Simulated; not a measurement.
# KBr: thermal expansion from first principles

KBr (space group Fm3̄m, No. 225); a = 6.372 Å. Computed with LDA phonons in the quasi-harmonic approximation.

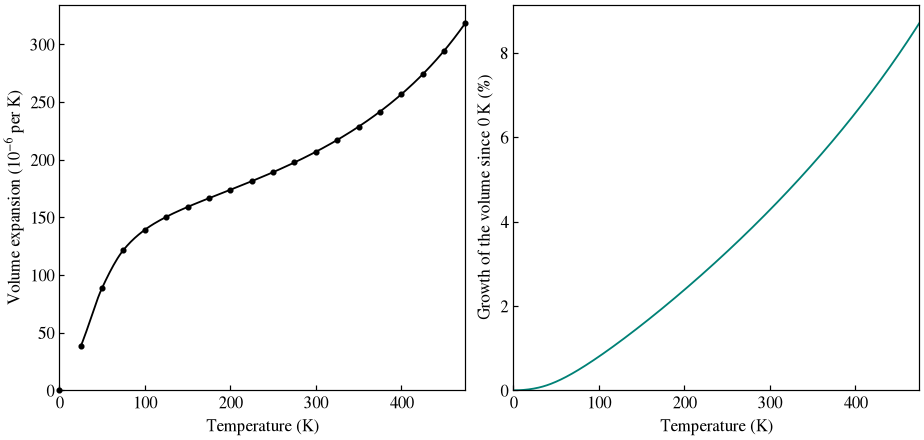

At 300 K the volume grows by 206.8 × 10⁻⁶ per kelvin, which is 68.9 × 10⁻⁶ for a length. From 0 to 475 K the volume grows by 8.71 % in all. These are quasi-harmonic values: phonons at several volumes, no other anharmonic effects.

Measured cost of this study's runs, whether or not they are used above (unnamed code, LDA, KBr, 2 atoms), all on 4 threads of Intel Xeon Platinum 8375C at 2.90GHz (Ice Lake), shared host:

| run | k-mesh | cutoff | q-mesh | runs | wall time |
| --- | --- | --- | --- | --- | --- |
| SCF | 6×6×6 | 420 eV | – | 1 | 1.6 s |
| cell relaxation | 6×6×6 | 420 eV | – | 2 | 0.69 to 1.5 s each |
| cell relaxation | 8×8×8 | 420 eV | – | 1 | 1.4 s |
| DFPT phonons and thermal expansion | 8×8×8 | 487.2 eV | 1×1×1 | 1 | 40 s |
